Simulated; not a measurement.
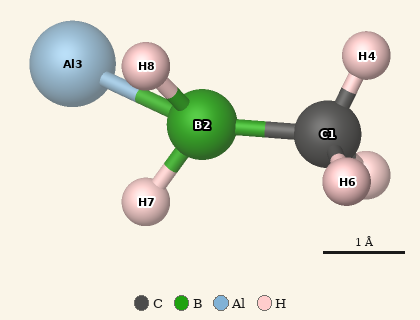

*The structure as given in the input (ball-and-stick view, seen at a tilt; atoms are numbered from 1 in the order of the input). Sticks mark near contacts.*

Bond lengths as drawn: Al–B 2.10 Å, B–C 1.57 Å, B–H 1.24 Å and C–H 1.09 to 1.10 Å.

## CH5AlB: single-point calculation

The run: single-point calculation of CH5AlB, multiplicity 2. Method and program: UHF-CCSD(T), frozen core/def2-TZVPP.

The geometry comes from this level: PBE0-D4/def2-TZVP.

## Input file
```yaml
crystal:
  periodic: [false, false, false]
  atoms:
    - {symbol: C, position_ang: [-0.581344, 1.192327, -0.248152]}
    - {symbol: B, position_ang: [0.372164, -0.018945, 0.035703]}
    - {symbol: Al, position_ang: [0.644894, -2.105844, 0.030898]}
    - {symbol: H, position_ang: [-1.486596, 1.158658, 0.362658]}
    - {symbol: H, position_ang: [-0.882483, 1.245357, -1.297041]}
    - {symbol: H, position_ang: [-0.077203, 2.138453, -0.015110]}
    - {symbol: H, position_ang: [1.337133, -0.284981, -0.698484]}
    - {symbol: H, position_ang: [0.655739, -0.378622, 1.189499]}
basis:
  gaussian: {orbitals: def2-TZVPP}
magnetization: {spin_polarized: true, initial_magnetization: 1}
correlation: {method: ccsd_t}
scf: {omitted_lower_state_checks: [cluster_reference]}
```

Hardware: 2 threads of AMD EPYC, 15 GiB of memory available, shared host.

Launch command:
```bash
dft run in.yaml --threads 2 --pin off --events-out ev --progress --plain --max-ram 4352MiB
```

## The program's output
```
Functional definition: HF
  name "HF"
  cite "Fock, Z. Phys. 61, 126 (1930) doi:10.1007/BF01340294"
  parent pbe
  exchange = exact_x
  correlation = 0
these checks for a lower state are left out or cut short: cluster_reference
1011 factors; integrals over basis functions are off by at most 9.4e-4 eV
mean field evaluation 1: about -8360.1113 eV, gradient 2.2e1 eV
mean field evaluation 2: about -8360.1145 eV, gradient 2.2e1 eV
mean field evaluation 4: about -8363.4987 eV, gradient 2.5e0 eV
mean field evaluation 8: about -8363.6477 eV, gradient 2.1e-1 eV
mean field evaluation 16: about -8362.3966 eV, gradient 5.1e0 eV
mean field evaluation 32: about -8363.6147 eV, gradient 1.2e0 eV
mean field -8363.65253154 eV, -307.3585614470 hartree, gradient 2.4e-6 eV, S^2 0.865577; 4 other end points of the search recorded, 0 dependent functions left out
7 core orbitals not correlated: weight in the atoms' cores, before any rotation towards them, 1.000 or more for the frozen orbitals, at most 0.000 for the correlated occupied ones
reference -8363.65253154 eV, -307.3585614470 hartree; 8, 7 occupied and 159, 160 virtual orbitals, 1011 factors
second order -9.45911567 eV of doubles, -0.00000000 eV of singles
cycle   1  -10.21414930 eV  change   -7.6e-1 eV  update   8.9e-2
cycle   2  -10.59096044 eV  change   -3.8e-1 eV  update   4.0e-2
cycle   3  -10.66496084 eV  change   -7.4e-2 eV  update   2.3e-2
cycle   4  -10.66188779 eV  change    3.1e-3 eV  update   1.2e-2
cycle   5  -10.66681313 eV  change   -4.9e-3 eV  update   4.7e-3
cycle   6  -10.66880549 eV  change   -2.0e-3 eV  update   1.8e-3
cycle   7  -10.66925800 eV  change   -4.5e-4 eV  update   6.8e-4
cycle   8  -10.66952165 eV  change   -2.6e-4 eV  update   2.9e-4
cycle   9  -10.66952050 eV  change    1.2e-6 eV  update   1.2e-4
cycle  10  -10.66948856 eV  change    3.2e-5 eV  update   5.1e-5
cycle  11  -10.66950290 eV  change   -1.4e-5 eV  update   2.5e-5
cycle  12  -10.66949576 eV  change    7.1e-6 eV  update   1.3e-5
```

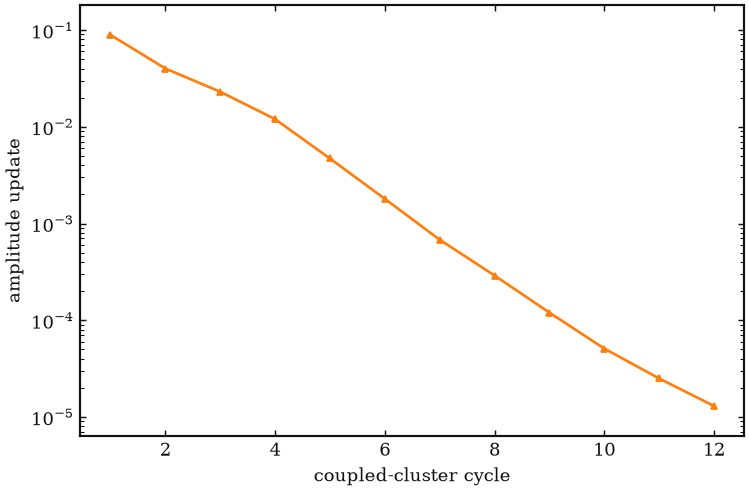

*Convergence of the coupled-cluster equations: amplitude update against the coupled-cluster cycle.*

The residual falls at every step.

```
perturbative correction -0.41757263 eV, -0.0153455110 hartree
Total energy: -8374.73959993 eV, -307.7660036950 hartree
Checks for a lower state left out: cluster_reference
```

## Results in brief

| quantity | value |
| --- | --- |
| outcome | converged |
| total energy | −8374.7396 eV |
| mean-field energy | −8363.6525 eV |
| CCSD correlation | −10.6695 eV |
| (T) correction | −0.4176 eV |
| T1 diagnostic | 0.029 |
| ⟨S²⟩ | 0.866 |
| SCF solution under orbital rotations | stable |
| wall time | 24 s (CPU time 47 s) |
| peak memory | 3.6 GiB |

## Notes

⟨S²⟩ is 0.87 against 0.75 for a pure state: the solution is spin-contaminated.
